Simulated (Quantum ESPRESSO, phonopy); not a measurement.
# SiC: zero-point energy against volume, fitted and tested on a withheld row

System: SiC, 1 Si and 1 C in the cell, space group F-43m. From the study “SiC (F-43m): a volume series of phonon spectra”.

Method: DFT PBE+D3(BJ), scalar-relativistic, plane waves, GBRV ultrasoft pseudopotentials (Quantum ESPRESSO 7.5). Settings shared by all rows: cutoff 45 Ry. The supercell is 7.7 Å across at its narrowest and was not tested against a larger one: only its own wavevectors are exact, and acoustic branches between them, with the entropy at low temperature, can be off.

The table, with one value held back:

| volume (Å³/atom) | zero-point energy (meV/atom) |
| --- | --- |
| 9.9603 | 114.10 |
| 10.114 | 112.34 |
| 10.268 | ? |
| 10.422 | 108.91 |
| 10.576 | 107.25 |
| 10.782 | 105.09 |

Q: What zero-point energy should the row at volume = 10.268 Å³/atom hold? Fit a suitable law to the other rows.

**Law.** The zero-point energy is half the sum of ħω, so with a mean Grüneisen parameter its logarithm is a straight line in u = ln(V/10.422). In symbols, ln E_zp = c0 + c1 u, with zero-point energy in meV/atom.

**Fit.** Least squares on 5 rows: the means are -0.0053366 for u and 4.69582 for ln E_zp; the sums about the means are Sxx = 0.00417902 and Sxy = -0.00433628. So c1 = Sxy/Sxx = -1.0376 and c0 = 4.69582 − c1 × (-0.0053366) = 4.69028.

| volume (Å³/atom) | u | ln E_zp | computed | fit | computed − fit |
| --- | --- | --- | --- | --- | --- |
| 9.9603 | -0.045312 | 4.7371 | 114.10 | 114.125 | -0.025 |
| 10.114 | -0.029998 | 4.7215 | 112.34 | 112.326 | 0.014 |
| 10.422 | 0 | 4.6905 | 108.91 | 108.884 | 0.026 |
| 10.576 | 0.014668 | 4.6752 | 107.25 | 107.239 | 0.011 |
| 10.782 | 0.033959 | 4.6548 | 105.09 | 105.114 | -0.024 |

The slope gives a mean γ = −c1 = 1.04, weighted by frequency.

**Prediction.** At volume = 10.268 Å³/atom, u = -0.014887, the fit gives ln E_zp = 4.7057, so the law predicts 110.579 meV/atom. The computed value is 110.61 meV/atom, 0.031 above the prediction (under 0.1 % of it). The row lies between fitted rows, so this is an interpolation.

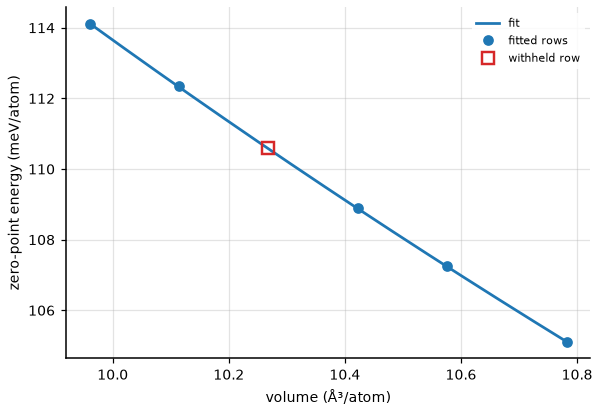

The rows, the fitted law and the withheld row.

Wall times in the study that this comes from, which may hold more runs than are used here (PBE+D3(BJ), SiC, cutoff 45 Ry), on shared hosts:

| program | run | atoms | k-mesh | supercell | hardware | runs | wall time |
| --- | --- | --- | --- | --- | --- | --- | --- |
| Quantum ESPRESSO's pw.x | SCF | 2 | 8×8×8 | – | 8 MPI ranks of Arm Neoverse V2 | 1 | 1.4 s |
| Quantum ESPRESSO's pw.x | cell relaxation | 2 | 10×10×10 | – | 8 MPI ranks of Arm Neoverse V2 | 1 | 4.2 s |
| Quantum ESPRESSO's pw.x | SCF | 2 | 12×12×12 | – | 8 MPI ranks of Arm Neoverse V2 | 6 | 2 to 2.3 s each |
| Quantum ESPRESSO's d3hess.x | Hessian of the dispersion term | 2 | 12×12×12 | – | 1 thread of Arm Neoverse V2 | 6 | 2.4 to 2.6 s each |
| Quantum ESPRESSO's ph.x | phonons by linear response | 2 | 12×12×12 | – | 8 MPI ranks of Arm Neoverse V2 | 6 | 13 to 15 s each |
| Quantum ESPRESSO's pw.x | SCF | 54 in the unit cell | 3×3×3 | 3×3×3 | 4 MPI ranks of Arm Neoverse V2 | 7 | 9 to 9.8 min each |

Each time is that of one step. Some steps read the files of earlier runs, which need not all be listed here.

[Hosts, paths, dates, database ids (printed as entryN), source tags and the programs' standing remarks are cut or masked in the printed files.]

[A step with changed settings may run another functional than the one named; its input shows which.]
